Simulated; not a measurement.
# LuH2 (Fm-3m): phonons up a ladder of methods, part 2 of 3

Aim: how much do the phonons of LuH2 (Fm-3m) hang on the functional and the potentials, and what does each cost?

DFT PBEsol, scalar-relativistic, plane waves, PAW (the session's first sound run).

So far. Step 3 (Relaxing to small forces for the phonons): The forces vanish by symmetry and the pressure is -0.001 GPa, within the tolerances set. The cell now holds 10.15 Å³/atom.

## Step 4: Phonons at this level, cutoff 420 eV, level PBEsol, PAW

Phonons at the base level, against which the other rungs are read.

The input, input.yaml:

```yaml
crystal:
  lattice:
    - [0.0, 2.4788552283, 2.4788552283]
    - [2.4788552283, 0.0, 2.4788552283]
    - [2.4788552283, 2.4788552283, 0.0]
  atoms:
    - { symbol: Lu, position: [0.0, 0.0, 0.0] }
    - { symbol: H, position: [0.25, 0.25, 0.25] }
    - { symbol: H, position: [0.75, 0.75, 0.75] }
kpoints:
  mp_grid: { grid: [12, 12, 12] }
hamiltonian:
  xc: pbesol
scf:
  occupations: { method: methfessel_paxton, width: 0.15 }
output:
  eigenvalues: true
phonons:
  method: dfpt
  qmesh: [2, 2, 2]
  temperatures: { t_max: 1000, t_step: 50 }
  qpath:
    path:
      - [[0.0, 0.0, 0.0], [0.5, 0.0, 0.5], [0.625, 0.25, 0.625]]
      - [[0.375, 0.375, 0.75], [0.0, 0.0, 0.0], [0.5, 0.5, 0.5], [0.5, 0.25, 0.75], [0.5, 0.0, 0.5]]
    npoints: 10
```

Command:

```
dft run input.yaml --threads 4 --pin off --max-ram 7168MiB --backend cpu --events-out ev --progress --plain --runs-dir out
```

Numbers of over 12 decimals in the logs are rounded to 6 here.

What it wrote:

```text
[...]
Crystal: 3 atoms, lattice volume = 30.464 Å³
Basis set: ecut = 420 eV, 609 PW (Γ), exchange–correlation on 48×48×48 points (8 copies of the dense FFT grid, shifted against one another)
Bands: 18, of which v1, the nominal top of the filled ones, is band 14 counted from 1 (13 counted from 0)
Symmetry: 48 space group operations
k-points: 72 of 1728
[...]
SCF iter   1: F=—  HF=-14644.956781 eV  |F-HF|=—  |Δ(HF+E_count)|=         —  Δρ=7.21e-3  dr2=1.00e-2  ethr=1.77e-3  ⟨swp⟩=5.3  Hψ=7437  notcnv=0
[...]
SCF iter   8: F=-14644.951825 eV  HF=-14644.951825 eV  |F-HF|=0.00e0  |Δ(HF+E_count)|=  1.07e-10  S|Δr|=    0.00e0  Δρ=1.77e-7  dr2=5.25e-12  ethr=1.00e-12  ⟨swp⟩=9.3  Hψ=10220  notcnv=0
SCF 1 converged in 8 iterations: F = -14644.951825 eV  dr2 = 5.25e-12
[...]
phonons: the bands overlap, so this run is a metal and interpolates without the dipole-dipole term. If the crystal is really an insulator or semiconductor, its LO-TO splitting is missing
NSCF: frozen V_eff on 72 k-points
WARN: eigensolver did not converge in 8 slots of this pass, the one above among them; of largest residual over every band (k=63): 1 band(s) unlocked (lowest unlocked band 17, counted from 0; max residual 4.03e-3 eV among the unlocked bands, 4.03e-3 eV over every band); of lowest unlocked band (k=21): band 17
[...]
DFPT response loops at q = (0, 0, 0) (fractional): preconditioner auto → Kerker (q_TF=auto, 2.674 Å⁻¹) (partly filled bands, converged f_vac=0.000); β = 1.00, the filter's whole step (`scf.mixing.beta` (0.50) is not read by the response loops under this deck's `scf.mixing.preconditioner`; to damp them name `kerker` or `kerker_dos`, under which they read `scf.mixing.beta`, and type it under 1.00, their step now; both keys bind the ground state too); Broyden in place of MSR1
[...]
SCF converged after 8 iterations
[...]
Free energy (F): -14644.951825 eV
[...]
Internal energy: -14644.952299 eV  (E = F + TS)
E sigma→0 (E₀):  -14644.951944 eV
Entropy (-TS):   0.000474 eV (0.158 meV/atom)
Fermi energy:    13.712993 eV
[...]
--- Band table (eV; the first three rows and the last of 72) ---
  k-point 0: bands = [... 10 lower, 9.1146, 9.1146, 13.4928, 15.2187, 15.2187, 15.2187, 18.1936, 18.1936]
  k-point 1: bands = [... 10 lower, 9.1085, 9.1148, 12.6913, 15.3146, 15.3146, 16.2199, 18.0746, 18.0746]
  k-point 2: bands = [... 10 lower, 9.0930, 9.1154, 11.6156, 15.5277, 15.5277, 17.8056, 17.8855, 17.8855]
  k-point 71: bands = [... 10 lower, 9.0774, 9.4146, 9.4146, 12.6674, 15.6313, 20.1373, 20.5918, 20.5918]
--- Phonons (Γ-DFPT): 2 representative perturbations + reference (Σ response iterations 7) ---
  ASR residual: 1.596e-4 → 0.000e0 eV/Å²; symmetrization residual: 9.741e-8 eV/Å²
  ASR residual per site (eV/Å²): 1.60e-4 2.34e-5 2.34e-5
  Γ frequencies (cm⁻¹): 0.00 0.00 0.00 997.20 997.20 997.20 1209.42 1209.42 1209.42
--- Phonons (arbitrary-q DFPT): 3 irreducible q on the 2×2×2 mesh ---
  q = [0.0000, 0.0000, 0.0000] (star 1, of the zone-centre solve; hermiticity 2.67e-8, symmetrization 1.99e-12): -0.00 -0.00 0.00 997.20 997.20 997.20 1209.42 1209.42 1209.42
  q = [0.0000, 0.0000, -0.5000] (star 4, 2 solved perturbations on 476 of 1728 k-point pairs; hermiticity 5.68e-7, symmetrization 2.84e-7): 87.78 87.78 131.81 1033.38 1033.38 1053.58 1139.53 1139.53 1147.41
  q = [0.0000, -0.5000, -0.5000] (star 3, 4 solved perturbations in 886 linear systems a pass and spin channel, the states on 280 of 1728 k-point pairs; hermiticity 2.79e-8, symmetrization 3.78e-10): 116.80 116.80 162.37 1027.65 1082.60 1082.60 1114.48 1114.48 1179.43
  sum rule: each row above includes the acoustic sum rule's correction from the zone centre's row sums; it moved no ω² by more than (2.51 cm⁻¹)²
  mesh force constants: q→R imaginary residual 1.34e-17; ASR residual 1.596e-4 → 0.000e0 eV/Å²; symmetrization residual 5.329e-15 eV/Å²
  interpolated dispersion: 62 rows × 9 modes
  density of states and harmonic sums: on the 22×22×22 q-mesh, interpolated from the force constants of a 2×2×2 supercell (no non-analytic term)
  largest difference from the sums on the solved wave vectors: F 7.30e-2 eV, S 1.05e-4 and C_V 3.22e-5 eV/K
  zero-point energy: 0.428224 eV/cell   skipped modes (ω ≤ 0): 3   left out of the sums: 3.13e-5 of the cell's modes: C_V's classical limit lies that fraction below 3 k_B per atom; for a crystal, a wire or a layer, F and S can be off by more, and a phonons.interpolated_qmesh denser along its periods is the remedy for the sampling
```

Elapsed: 37 s, on 4 threads of Arm Neoverse V1, shared host; peak memory 0.92 GiB.

In the SCF lines HF is the Harris–Foulkes energy and dr2 the Hartree energy of the density residual, in eV; the loop may stop once dr2 is under the threshold and the program's other checks hold. Hψ counts applications of the Hamiltonian.

Numbers from this step:

```
sum-rule residual before enforcement                       : 1.60e-4 eV/Å²
lowest frequency on the path                               : 0 cm⁻¹
point group                                                : m-3m
highest frequency on the path or at a solved wavevector    : 1209 cm⁻¹
mean frequency                                             : 767.5 cm⁻¹
Debye temperature (second moment)                          : 1669 K
logarithmic mean frequency                                 : 503.2 cm⁻¹
highest optical mode at the zone centre (no LO-TO term)    : 1209 cm⁻¹
lowest optical zone-centre mode                            : 997.2 cm⁻¹
lowest mode on the q mesh (acoustic modes at Γ apart)      : 87.78 cm⁻¹
zero-point energy per atom                                 : 142.7 meV
heat capacity at 300 K                                     : 10.55 J/(mol atoms K)
vibrational entropy at 300 K                               : 14.58 J/(mol atoms K)
edges of the widest gap between branches, on path and mesh : 162.4, 997.2 cm⁻¹
```

Patterns of degenerate modes are one choice out of their space. The modes at Γ (shares of kinetic energy by element, %):

| mode | frequency (cm⁻¹) | symmetry | Lu % | H % |
| --- | --- | --- | --- | --- |
| 1 | 0.0 | acoustic | 99 | 1 |
| 2 | 0.0 | acoustic | 99 | 1 |
| 3 | 0.0 | acoustic | 99 | 1 |
| 4 | 997.2 | T1u | 1 | 99 |
| 5 | 997.2 | T1u | 1 | 99 |
| 6 | 997.2 | T1u | 1 | 99 |
| 7 | 1209.4 | T2g | 0 | 100 |
| 8 | 1209.4 | T2g | 0 | 100 |
| 9 | 1209.4 | T2g | 0 | 100 |

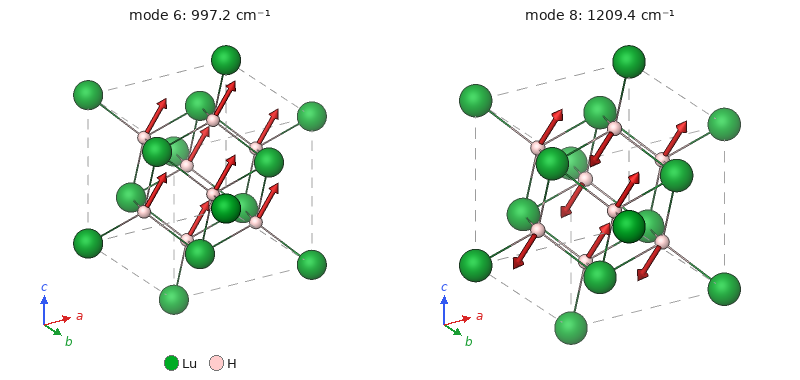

Displacement patterns of modes 6 and 8 at Γ; arrows are exaggerated. Some periodic images of atoms are drawn too.

Interpolated from a 2×2×2 q mesh, rough between the solved points. Phonon branches along the path, in cm⁻¹:

| point | branch 1 | branch 2 | branch 3 | branch 4 | branch 5 | branch 6 | branch 7 | branch 8 | branch 9 |
| --- | --- | --- | --- | --- | --- | --- | --- | --- | --- |
| Γ | 0 | 0 | 0 | 997 | 997 | 997 | 1209 | 1209 | 1209 |
| X | 117 | 117 | 162 | 1028 | 1083 | 1083 | 1114 | 1114 | 1179 |
| U | 111 | 123 | 146 | 1037 | 1077 | 1082 | 1111 | 1115 | 1161 |
| jump to K | 111 | 123 | 146 | 1037 | 1077 | 1082 | 1111 | 1115 | 1161 |
| Γ | 0 | 0 | 0 | 997 | 997 | 997 | 1209 | 1209 | 1209 |
| L | 88 | 88 | 132 | 1033 | 1033 | 1054 | 1140 | 1140 | 1147 |
| W | 111 | 137 | 137 | 1050 | 1054 | 1095 | 1095 | 1142 | 1147 |
| X | 117 | 117 | 162 | 1028 | 1083 | 1083 | 1114 | 1114 | 1179 |

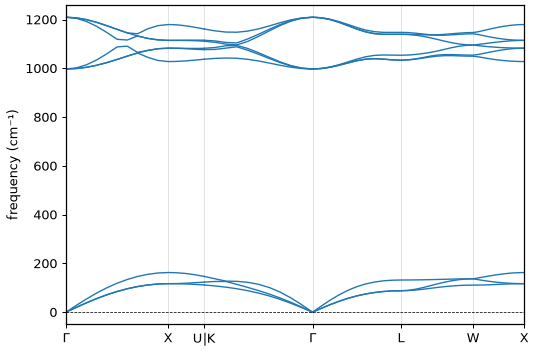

Phonon branches along the path.

Acoustic zeros apart, the lowest mode solved is real, 87.8 cm⁻¹.

## Step 5: Relaxation at the next level, cutoff 420 eV, level LDA, PAW

LDA is the simplest rung. It overbinds, so a smaller cell is to be expected. The cell is relaxed at this level first, starting from the base cell; the level goes from PBEsol, PAW to LDA, PAW.

This step: DFT LDA, scalar-relativistic, plane waves, PAW.

input.yaml, the sections that differ from step 4:

```yaml
hamiltonian:
  xc: lda
output:
  forces: true
  stress: true
  eigenvalues: true
relax:
  adjacent_minimum: "off"
  f_tol: 0.001
  max_steps: 60
  cell: { stress_tol: 0.01 }
# crystal, kpoints, scf: as in step 4
# phonons: removed
```

What it wrote:

```text
[...]
Crystal: 3 atoms, lattice volume = 30.464 Å³
Basis set: ecut = 420 eV, 609 PW (Γ)
Bands: 18, of which v1, the nominal top of the filled ones, is band 14 counted from 1 (13 counted from 0)
Symmetry: 48 space group operations
[...]
k-points: 72 of 1728
[...]
k-point 71: bands = [... 10 lower, 9.3640, 9.7220, 9.7220, 12.9281, 15.9556, 20.5044, 21.0486, 21.0486]
--- Relaxed structure (4 steps of the walk, 3 accepted, 1 SCFs on fresh bases) ---
[...]
cell:  # Å, volume = 29.5844 Å³
    - [0, 2.454772, 2.454772]
    - [2.454772, 0, 2.454772]
    - [2.454772, 2.454772, 0]
  atoms:
    - { symbol: Lu, position: [0, 0, 0] }
    - { symbol: H, position: [0.25, 0.25, 0.25] }
    - { symbol: H, position: [0.750000, 0.750000, 0.750000] }
[key lines of the parts left out:]
SCF converged after 6 iterations
Free energy (F): -14526.514135 eV
Fermi energy:    13.972926 eV
P = ⅓ Tr σ = -0.0053 GPa (-0.053 kbar)
```

It took 4.5 s on 4 threads; peak memory 0.34 GiB.

The steps of the relaxation:

| step | energy less that of the first step (eV) | largest force component (eV/Å) | pressure (GPa) | volume (Å³) |
| --- | --- | --- | --- | --- |
| 1 | 0.0000 | 0.0000 | -2.91 | 30.46 |
| 2 | 0.0208 | 0.0000 | 6.56 | 27.98 |
| 3 | -0.0089 | 0.0000 | -0.23 | 29.65 |
| 4 | -0.0091 | 0.0000 | 0.01 | 29.58 |
| 5* | -0.0082 | 0.0000 | -0.01 | 29.58 |

Relaxation steps marked * repeat the geometry before them on a plane-wave basis chosen anew for their cell, so energy and pressure can jump there. Relaxation step 2 was tried and not accepted.

The run keeps the 48 symmetry operations that it works with, so distortions that break them were not tested.

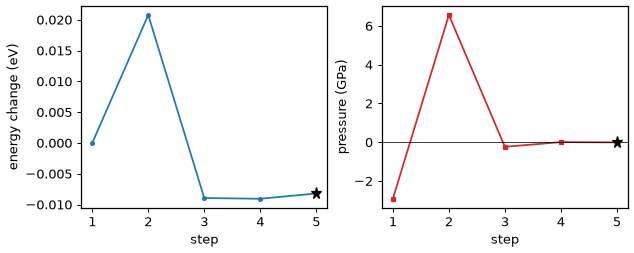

Energy and pressure along the relaxation. Stars mark steps on a basis chosen anew.

| conventional cell, symmetrised | before | after | change |
| --- | --- | --- | --- |
| a (Å) | 4.958 | 4.910 | -1.0 % |
| b (Å) | 4.958 | 4.910 | -1.0 % |
| c (Å) | 4.958 | 4.910 | -1.0 % |
| volume (Å³/atom) | 10.15 | 9.86 | -2.9 % |

Final coordinates:

```xyz
3
Lattice="0.0000 2.4548 2.4548 2.4548 0.0000 2.4548 2.4548 2.4548 0.0000" Properties=species:S:1:pos:R:3 pbc="T T T"
Lu    0.0000    0.0000    0.0000
H     1.2274    1.2274    1.2274
H     3.6822    3.6822    3.6822
```

Numbers from this step:

```
pressure        : -0.005266 GPa
volume per atom : 9.861 Å³
```

The volume is 9.86 Å³/atom, -2.9 % against the base level.

The cell shrank by 2.9 % in volume.

## Step 6: Phonons at this level, cutoff 420 eV, level LDA, PAW

Phonons at this level's own cell.

The input, input.yaml:

```yaml
crystal:
  lattice:
    - [0.0, 2.4547717653, 2.4547717653]
    - [2.4547717653, 0.0, 2.4547717653]
    - [2.4547717653, 2.4547717653, 0.0]
  atoms:
    - { symbol: Lu, position: [0.0, 0.0, 0.0] }
    - { symbol: H, position: [0.25, 0.25, 0.25] }
    - { symbol: H, position: [0.75, 0.75, 0.75] }
kpoints:
  mp_grid: { grid: [12, 12, 12] }
hamiltonian:
  xc: lda
scf:
  occupations: { method: methfessel_paxton, width: 0.15 }
output:
  eigenvalues: true
phonons:
  method: dfpt
  qmesh: [2, 2, 2]
  temperatures: { t_max: 1000, t_step: 50 }
  qpath:
    path:
      - [[0.0, 0.0, 0.0], [0.5, 0.0, 0.5], [0.625, 0.25, 0.625]]
      - [[0.375, 0.375, 0.75], [0.0, 0.0, 0.0], [0.5, 0.5, 0.5], [0.5, 0.25, 0.75], [0.5, 0.0, 0.5]]
    npoints: 10
```

What it wrote:

```text
[...]
Crystal: 3 atoms, lattice volume = 29.584 Å³
Basis set: ecut = 420 eV, 561 PW (Γ), exchange–correlation on 48×48×48 points (8 copies of the dense FFT grid, shifted against one another)
Bands: 18, of which v1, the nominal top of the filled ones, is band 14 counted from 1 (13 counted from 0)
Symmetry: 48 space group operations
k-points: 72 of 1728
[...]
k-point 71: bands = [... 10 lower, 9.3640, 9.7220, 9.7220, 12.9281, 15.9556, 20.5044, 21.0486, 21.0486]
[...]
ASR residual: 1.833e-4 → 0.000e0 eV/Å²; symmetrization residual: 7.045e-8 eV/Å²
  ASR residual per site (eV/Å²): 1.83e-4 4.71e-5 4.71e-5
  Γ frequencies (cm⁻¹): 0.00 0.00 0.00 1024.52 1024.52 1024.52 1235.76 1235.76 1235.76
--- Phonons (arbitrary-q DFPT): 3 irreducible q on the 2×2×2 mesh ---
[...]
interpolated dispersion: 62 rows × 9 modes
[...]
[key lines of the parts left out:]
SCF converged after 8 iterations
Free energy (F): -14526.514135 eV
Fermi energy:    13.972926 eV
```

Wall time 36 s (4 threads); peak memory 0.91 GiB; 2.3 min of CPU time.

The highest optical mode at the zone centre (no LO-TO term) is 1235.8 cm⁻¹, +26.3 cm⁻¹ against the base run, at a volume -2.9 % from the base. Acoustic zeros apart, the lowest mode solved is real, 88.5 cm⁻¹.

## Step 7: Relaxation at the next level, cutoff 250 eV, level PBEsol, PAW, 250 eV

This rung keeps the level and lowers the cutoff, to see what a cheap basis costs in accuracy. The cell is relaxed at this level first, starting from the base cell; the level goes from PBEsol, PAW to PBEsol, PAW, 250 eV, with a cutoff of 250 eV.

This step: DFT PBEsol, scalar-relativistic, plane waves, PAW.

The input, input.yaml:

```yaml
crystal:
  lattice:
    - [0.0, 2.4788552283, 2.4788552283]
    - [2.4788552283, 0.0, 2.4788552283]
    - [2.4788552283, 2.4788552283, 0.0]
  atoms:
    - { symbol: Lu, position: [0.0, 0.0, 0.0] }
    - { symbol: H, position: [0.25, 0.25, 0.25] }
    - { symbol: H, position: [0.75, 0.75, 0.75] }
kpoints:
  mp_grid: { grid: [12, 12, 12] }
hamiltonian:
  xc: pbesol
scf:
  occupations: { method: methfessel_paxton, width: 0.15 }
output:
  forces: true
  stress: true
  eigenvalues: true
  write_density: true
  write_potential: true
  elf: true
  volumetric_format: npy
basis:
  ecutwfc: 250.0
relax:
  adjacent_minimum: "off"
  f_tol: 0.001
  max_steps: 60
  cell: { stress_tol: 0.01 }
```

What it wrote:

```text
Warning: basis.ecutwfc = 250 eV is below the records' recommended 420 eV, and the density's cutoff is lower with it unless basis.ecutrho_ratio is high enough to keep the records' density cutoff: compare with a run at a higher cutoff
Engine: dft, aarch64-unknown-linux-gnu
Pseudopotentials: kind: paw
Pseudopotential: Lu, paw, valence charge 25, recommended cutoff 420 eV (normal), Lu.paw
[...]
cell:  # Å, volume = 30.9081 Å³
    - [0, 2.490849, 2.490849]
    - [2.490849, 0, 2.490849]
    - [2.490849, 2.490849, 0]
  atoms:
    - { symbol: Lu, position: [0, 0, 0] }
    - { symbol: H, position: [0.250000, 0.250000, 0.250000] }
    - { symbol: H, position: [0.750000, 0.750000, 0.750000] }
[key lines of the parts left out:]
Free energy (F): -14644.011015 eV
Fermi energy:    13.486031 eV
P = ⅓ Tr σ = 0.1426 GPa (1.426 kbar)
```

The job ended after 29 s (4 threads; peak memory 0.3 GiB).

The run stopped before the relaxation met all its tests.

The program's message: “variable-cell relaxation did not converge after 60 `relax_step` rows, as none of its last 27 fresh-basis SCF(s) at a relaxed cell met both thresholds with a finite energy. The last misses `relax.cell. …”

## Step 8: Relaxation at the next level, cutoff 500 eV, level r2SCAN, PAW

The meta-GGA r2SCAN uses the kinetic energy density and often gives cells nearer experiment than a GGA. The cell is relaxed at this level first, starting from the base cell; the level goes from PBEsol, PAW to r2SCAN, PAW, with a cutoff of 500 eV.

This step: DFT r2SCAN, scalar-relativistic, plane waves, PAW.

Edit input.yaml of step 7 so:

```diff
@@ -12,3 +12,3 @@
 hamiltonian:
-  xc: pbesol
+  xc: r2scan
 scf:
@@ -19,8 +19,2 @@
   eigenvalues: true
-  write_density: true
-  write_potential: true
-  elf: true
-  volumetric_format: npy
-basis:
-  ecutwfc: 250.0
 relax:
```

What it wrote:

```text
[...]
Crystal: 3 atoms, lattice volume = 30.464 Å³
Basis set: ecut = 500 eV, 749 PW (Γ), exchange–correlation on 108×108×108 points (64 copies of the dense FFT grid, shifted against one another)
Bands: 18, of which v1, the nominal top of the filled ones, is band 14 counted from 1 (13 counted from 0)
Symmetry: 48 space group operations
[...]
k-points: 72 of 1728
[...]
k-point 71: bands = [... 10 lower, 8.6927, 8.9547, 8.9547, 12.5381, 15.7989, 20.1431, 20.6348, 20.6348]
--- Relaxed structure (4 steps of the walk, 3 accepted, 1 SCFs on fresh bases) ---
[...]
cell:  # Å, volume = 31.1068 Å³
    - [0, 2.496176, 2.496176]
    - [2.496176, 0, 2.496176]
    - [2.496176, 2.496176, 0]
  atoms:
    - { symbol: Lu, position: [0, 0, 0] }
    - { symbol: H, position: [0.25, 0.25, 0.25] }
    - { symbol: H, position: [0.75, 0.75, 0.75] }
[key lines of the parts left out:]
SCF converged after 6 iterations
Free energy (F): -14777.893089 eV
Fermi energy:    13.645095 eV
P = ⅓ Tr σ = 0.0029 GPa (0.029 kbar)
```

Wall time 9.6 s (4 threads); peak memory 0.45 GiB.

Relaxation path:

| step | energy less that of the first step (eV) | largest force component (eV/Å) | pressure (GPa) | volume (Å³) |
| --- | --- | --- | --- | --- |
| 1 | 0.0000 | 0.0000 | 2.12 | 30.46 |
| 2 | 0.0110 | 0.0000 | -3.59 | 32.36 |
| 3 | -0.0039 | 0.0000 | -0.11 | 31.14 |
| 4 | -0.0040 | 0.0000 | 0.00 | 31.11 |
| 5* | -0.0042 | 0.0000 | 0.00 | 31.11 |

Relaxation steps marked * repeat the geometry before them on a plane-wave basis chosen anew for their cell, so energy and pressure can jump there. Relaxation step 2 was tried and not accepted.

The run keeps the 48 symmetry operations that it works with, so distortions that break them were not tested.

| conventional cell, symmetrised | before | after | change |
| --- | --- | --- | --- |
| a (Å) | 4.958 | 4.992 | +0.7 % |
| b (Å) | 4.958 | 4.992 | +0.7 % |
| c (Å) | 4.958 | 4.992 | +0.7 % |
| volume (Å³/atom) | 10.15 | 10.37 | +2.1 % |

Final coordinates:

```xyz
3
Lattice="0.0000 2.4962 2.4962 2.4962 0.0000 2.4962 2.4962 2.4962 0.0000" Properties=species:S:1:pos:R:3 pbc="T T T"
Lu    0.0000    0.0000    0.0000
H     1.2481    1.2481    1.2481
H     3.7443    3.7443    3.7443
```

The volume is 10.37 Å³/atom, +2.1 % against the base level.

The cell grew by 2.1 % in volume.

[end of part 2 of 3]

[Logs are printed without paths, hosts, clocks, repeated set-up lines and the standing remarks that a program may print on its own settings, such as how far it seeks lower states.]

[Hosts, paths, dates, database ids (printed as entryN), source tags and the programs' standing remarks are cut or masked in the printed files.]
